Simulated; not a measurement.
## Geometry relaxation, with input and output: BBrF$_{2}$

The run: geometry relaxation of BBrF$_{2}$. Method and program: RKS PBE0-D4/def2-TZVP.

Figures and captions count atoms from 1; the log counts them from 0 in places.

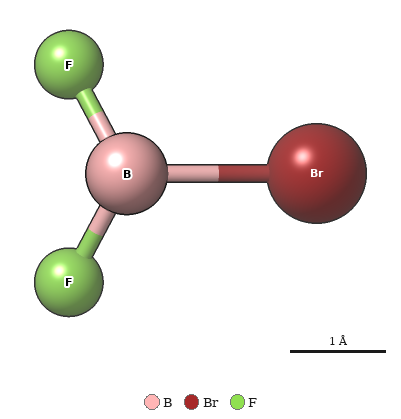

Figure 1. The starting structure (ball-and-stick view, seen at a tilt).

Input file
```yaml
crystal:
  periodic: [false, false, false]
  atoms:
    - {symbol: B, position_ang: [-0.252787, 0.255972, -0.718255]}
    - {symbol: Br, position_ang: [1.168287, -0.665014, -1.837819]}
    - {symbol: F, position_ang: [-1.500446, -0.236071, -0.938368]}
    - {symbol: F, position_ang: [-0.157039, 1.611227, -0.752765]}
basis:
  gaussian: {orbitals: def2-TZVP}
hamiltonian: {xc: pbe0, dispersion: d4}
relax: {f_tol: 0.005, max_steps: 200}
```

Run as:
```bash
dft run in.yaml --threads 8 --pin off --events-out ev --progress --plain --max-ram 19148MiB
```

Log
```
Functional definition: PBE0
  name "PBE0"
  cite "Adamo & Barone, J. Chem. Phys. 110, 6158 (1999) doi:10.1063/1.478522"
  cite "Perdew, Burke & Ernzerhof, Phys. Rev. Lett. 77, 3865 (1996) doi:10.1103/PhysRevLett.77.3865"
  parent pbe
  parameter a = 0.25
  parameter kappa = 0.804
  parameter beta = 0.06672455060314922
  exchange = (1 - a)*pbe_x(kappa = kappa, mu = beta*pi^2/3) + a*exact_x
  correlation = pbe_c(beta = beta)
894 factors; their error is unknown
mean field evaluation 1: about -76145.4934 eV, gradient 3.9e1 eV
mean field evaluation 2: about -76142.2315 eV, gradient 6.3e1 eV
mean field evaluation 4: about -76147.5892 eV, gradient 8.5e-1 eV
mean field evaluation 8: about -76148.0500 eV, gradient 7.4e-2 eV
mean field evaluation 16: about -76148.0500 eV, gradient 6.8e-5 eV
mean field -76148.05004458 eV, -2798.3892241361 hartree, gradient 6.8e-5 eV, S^2 0.000000; 0 other end points of the search recorded, 0 dependent functions left out
the calculation of the forces begins
reference -76148.05006834 eV, -2798.3892250093 hartree; 29, 29 occupied and 112, 112 virtual orbitals, 894 factors
relax step   1: F+E_penalty+E_count = -76148.10997952 eV  Δ(F+E_penalty+E_count) = +0.000e0 eV  max|allowed force component| = 4.811e0 eV/Å  Δτ_max = 0.0000 Å  (26 SCF iters, accepted)
these checks for a lower state are left out or cut short: starts, cluster_reference, orbital_swaps, neighbouring_geometries, increment
894 factors; their error is unknown
mean field -76148.81978279 eV, -2798.4175114935 hartree, gradient 1.6e-5 eV, S^2 0.000000; 0 other end points of the search recorded, 0 dependent functions left out
the calculation of the forces begins
reference -76148.81980654 eV, -2798.4175123665 hartree; 29, 29 occupied and 112, 112 virtual orbitals, 894 factors
relax step   2: F+E_penalty+E_count = -76148.87936137 eV  Δ(F+E_penalty+E_count) = -7.694e-1 eV  max|allowed force component| = 2.123e0 eV/Å  Δτ_max = 0.1948 Å  (34 SCF iters, accepted)
these checks for a lower state are left out or cut short: starts, cluster_reference, orbital_swaps, neighbouring_geometries, increment
894 factors; their error is unknown
mean field evaluation 32: about -76148.9887 eV, gradient 1.6e-5 eV
mean field -76148.98867633 eV, -2798.4237182167 hartree, gradient 1.6e-5 eV, S^2 0.000000; 0 other end points of the search recorded, 0 dependent functions left out
the calculation of the forces begins
reference -76148.98870006 eV, -2798.4237190888 hartree; 29, 29 occupied and 112, 112 virtual orbitals, 894 factors
relax step   3: F+E_penalty+E_count = -76149.04885032 eV  Δ(F+E_penalty+E_count) = -1.695e-1 eV  max|allowed force component| = 8.987e-1 eV/Å  Δτ_max = 0.1207 Å  (35 SCF iters, accepted)
these checks for a lower state are left out or cut short: starts, cluster_reference, orbital_swaps, neighbouring_geometries, increment
894 factors; their error is unknown
mean field -76149.02493891 eV, -2798.4250508419 hartree, gradient 1.5e-5 eV, S^2 0.000000; 0 other end points of the search recorded, 0 dependent functions left out
the calculation of the forces begins
reference -76149.02496268 eV, -2798.4250517156 hartree; 29, 29 occupied and 112, 112 virtual orbitals, 894 factors
relax step   4: F+E_penalty+E_count = -76149.08512512 eV  Δ(F+E_penalty+E_count) = -3.627e-2 eV  max|allowed force component| = 9.244e-1 eV/Å  Δτ_max = 0.0224 Å  (30 SCF iters, accepted)
these checks for a lower state are left out or cut short: starts, cluster_reference, orbital_swaps, neighbouring_geometries, increment
894 factors; their error is unknown
mean field -76149.05784496 eV, -2798.4262601170 hartree, gradient 1.4e-5 eV, S^2 0.000000; 0 other end points of the search recorded, 0 dependent functions left out
the calculation of the forces begins
reference -76149.05786873 eV, -2798.4262609907 hartree; 29, 29 occupied and 112, 112 virtual orbitals, 894 factors
relax step   5: F+E_penalty+E_count = -76149.11791518 eV  Δ(F+E_penalty+E_count) = -3.279e-2 eV  max|allowed force component| = 1.295e-1 eV/Å  Δτ_max = 0.0358 Å  (29 SCF iters, accepted)
these checks for a lower state are left out or cut short: starts, cluster_reference, orbital_swaps, neighbouring_geometries, increment
894 factors; their error is unknown
mean field -76149.05846239 eV, -2798.4262828071 hartree, gradient 1.4e-5 eV, S^2 0.000000; 0 other end points of the search recorded, 0 dependent functions left out
the calculation of the forces begins
reference -76149.05848615 eV, -2798.4262836802 hartree; 29, 29 occupied and 112, 112 virtual orbitals, 894 factors
relax step   6: F+E_penalty+E_count = -76149.11854829 eV  Δ(F+E_penalty+E_count) = -6.331e-4 eV  max|allowed force component| = 6.577e-2 eV/Å  Δτ_max = 0.0047 Å  (31 SCF iters, accepted)
these checks for a lower state are left out or cut short: starts, cluster_reference, orbital_swaps, neighbouring_geometries, increment
894 factors; their error is unknown
mean field -76149.05856773 eV, -2798.4262866782 hartree, gradient 1.4e-5 eV, S^2 0.000000; 0 other end points of the search recorded, 0 dependent functions left out
the calculation of the forces begins
reference -76149.05859149 eV, -2798.4262875515 hartree; 29, 29 occupied and 112, 112 virtual orbitals, 894 factors
relax step   7: F+E_penalty+E_count = -76149.11866538 eV  Δ(F+E_penalty+E_count) = -1.171e-4 eV  max|allowed force component| = 2.353e-3 eV/Å  Δτ_max = 0.0014 Å  (32 SCF iters, accepted)
894 factors; their error is unknown
mean field evaluation 64: about -76149.0586 eV, gradient 8.7e-5 eV
```

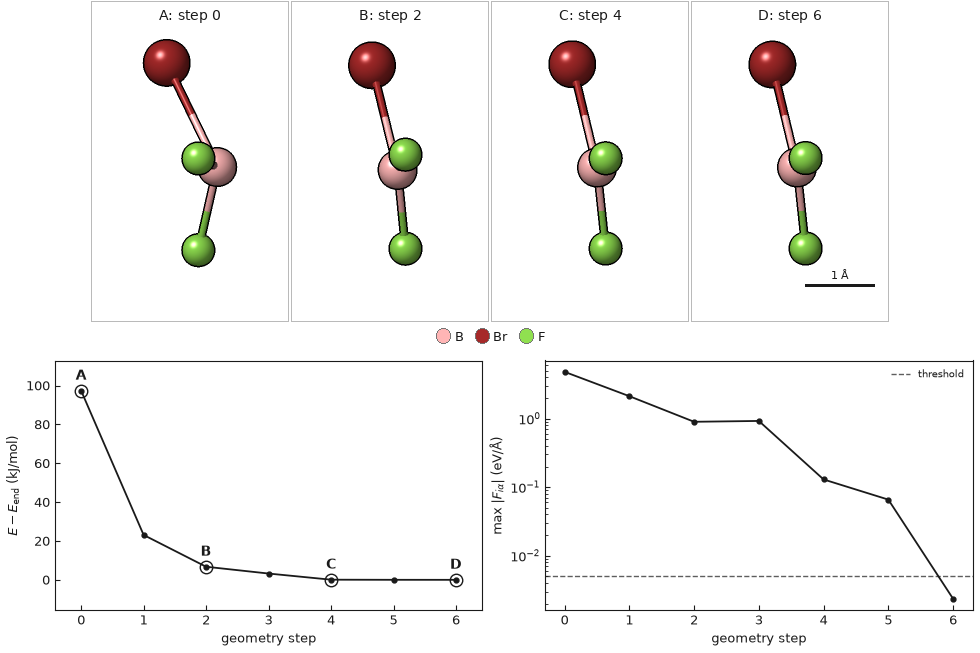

Figure 2. Frames of the relaxation (ball-and-stick view, seen at an oblique angle) above the curves, on which the letters mark them (the first geometry is step 0 here and step 1 in the log).

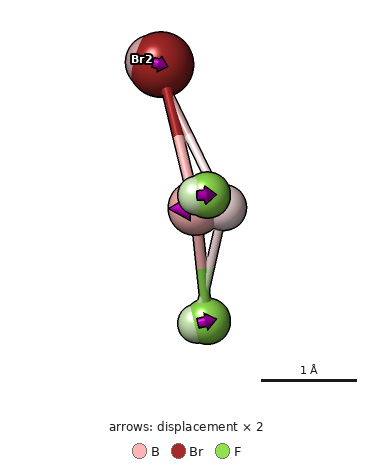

Figure 3. Start (faint) and end (solid) with the displacements as pink arrows, magnified 2 times (ball-and-stick view, seen at an oblique angle). The two geometries are laid on each other by the best rigid fit. Over 6 geometry steps the energy falls by 97.3 kJ/mol. The largest force component goes from 4.8 to 0.0024 eV/Å. B1 moves most after the best rigid fit: 0.30 Å. By element the largest moves are B 0.30 Å, F 0.11 Å, Br 0.09 Å. Among the contacts that change: B1–Br2 2.030 → 1.903 Å, B1–F3 1.359 → 1.309 Å. Among the angles that change: Br2–B1–F3 112.9° → 120.4°, F3–B1–F4 114.9° → 119.2°. (Atoms are counted from 1 in the order of the input.)

```
mean field -76149.05856773 eV, -2798.4262866782 hartree, gradient 1.4e-5 eV, S^2 0.000000; 1 other end points of the search recorded, 0 dependent functions left out
the calculation of the forces begins
reference -76149.05859149 eV, -2798.4262875515 hartree; 29, 29 occupied and 112, 112 virtual orbitals, 894 factors
Total energy: -76149.11868914 eV, -2798.4284960994 hartree
Atom 0 at    -0.295723     0.316004    -1.005227 Å, force    -0.000205     0.000203    -0.000623 eV/Å
Atom 1 at     1.155344    -0.664478    -1.749417 Å, force    -0.002353     0.001573     0.001395 eV/Å
Atom 2 at    -1.462724    -0.252907    -0.837733 Å, force     0.002120     0.000268    -0.000270 eV/Å
Atom 3 at    -0.138882     1.567495    -0.654831 Å, force     0.000438    -0.002043    -0.000502 eV/Å
Dipole moment:     0.042802    -0.028925    -0.021911 e Å
```

Trajectory as extended XYZ (Å, eV, eV/Å), 7 frames, from step=1 to step=7
```
4
Properties=species:S:1:pos:R:3:forces:R:3 step=1 energy=-76148.10998
B    -0.2528    0.2560   -0.7183   -1.1720   1.3342  -4.8112
Br    1.1683   -0.6650   -1.8378   -0.7609   0.3835   1.6909
F    -1.5004   -0.2361   -0.9384    1.8370   0.3376   1.6804
F    -0.1570    1.6112   -0.7528    0.0960  -2.0553   1.4399
4
Properties=species:S:1:pos:R:3:forces:R:3 step=2 energy=-76148.87936
B    -0.2579    0.2791   -0.9116   -1.5351   1.2390  -1.2290
Br    1.1890   -0.6844   -1.7950   -0.7241   0.4438   0.8244
F    -1.5098   -0.2401   -0.8633    2.0622   0.4407   0.3311
F    -0.1633    1.6115   -0.6773    0.1970  -2.1235   0.0735
4
Properties=species:S:1:pos:R:3:forces:R:3 step=3 energy=-76149.04885
B    -0.3303    0.3393   -0.9870    0.8987  -0.6086  -0.4570
Br    1.1424   -0.6544   -1.7553   -0.2550   0.1724   0.1297
F    -1.4651   -0.3055   -0.8475    0.0949   0.7909   0.2211
F    -0.0890    1.5867   -0.6574   -0.7386  -0.3547   0.1062
4
Properties=species:S:1:pos:R:3:forces:R:3 step=4 energy=-76149.08512
B    -0.3220    0.3337   -0.9917    0.9244  -0.6257  -0.4695
Br    1.1465   -0.6577   -1.7526   -0.1815   0.1228   0.0912
F    -1.4590   -0.2842   -0.8448   -0.3067   0.3402   0.1980
F    -0.1075    1.5742   -0.6581   -0.4362   0.1627   0.1802
4
Properties=species:S:1:pos:R:3:forces:R:3 step=5 energy=-76149.11791
B    -0.2968    0.3167   -1.0047    0.1295  -0.0875  -0.0667
Br    1.1593   -0.6672   -1.7514   -0.0978   0.0661   0.0503
F    -1.4624   -0.2495   -0.8368   -0.0805  -0.0782  -0.0007
F    -0.1421    1.5660   -0.6544    0.0488   0.0996   0.0172
4
Properties=species:S:1:pos:R:3:forces:R:3 step=6 energy=-76149.11855
B    -0.2960    0.3163   -1.0055   -0.0177   0.0114   0.0146
Br    1.1561   -0.6650   -1.7499   -0.0269   0.0183   0.0124
F    -1.4637   -0.2539   -0.8375    0.0593   0.0361  -0.0084
F    -0.1383    1.5687   -0.6543   -0.0147  -0.0658  -0.0186
4
Properties=species:S:1:pos:R:3:forces:R:3 step=7 energy=-76149.11867
B    -0.2957    0.3160   -1.0052   -0.0002   0.0002  -0.0006
Br    1.1553   -0.6645   -1.7494   -0.0024   0.0016   0.0014
F    -1.4627   -0.2529   -0.8377    0.0021   0.0003  -0.0003
F    -0.1389    1.5675   -0.6548    0.0004  -0.0020  -0.0005
```

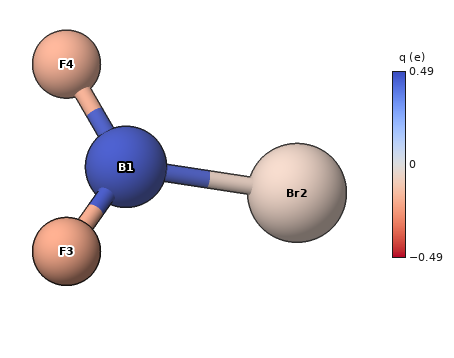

Figure 4. Mulliken charges, as the colour of each atom (ball-and-stick view, seen at a tilt; atoms are numbered from 1 in the order of the input; Mulliken charges depend strongly on the basis). By element: B +0.47, Br −0.07 and F −0.20 e.

Results in brief

| quantity | value |
| --- | --- |
| outcome | converged |
| total energy | −76149.1187 eV |
| mean-field energy | −76149.0586 eV |
| dispersion energy | −0.0601 eV |
| SCF solution under orbital rotations | stable |
| largest force (length of the vector) at the end | 0.003 eV/Å |
| dipole moment | 0.27 D |
| hardware | 8 threads of Intel Xeon, 31 GiB of memory available, shared host |
| wall time | 7.5 s (CPU time 34 s) |
| peak memory | 0.46 GiB |
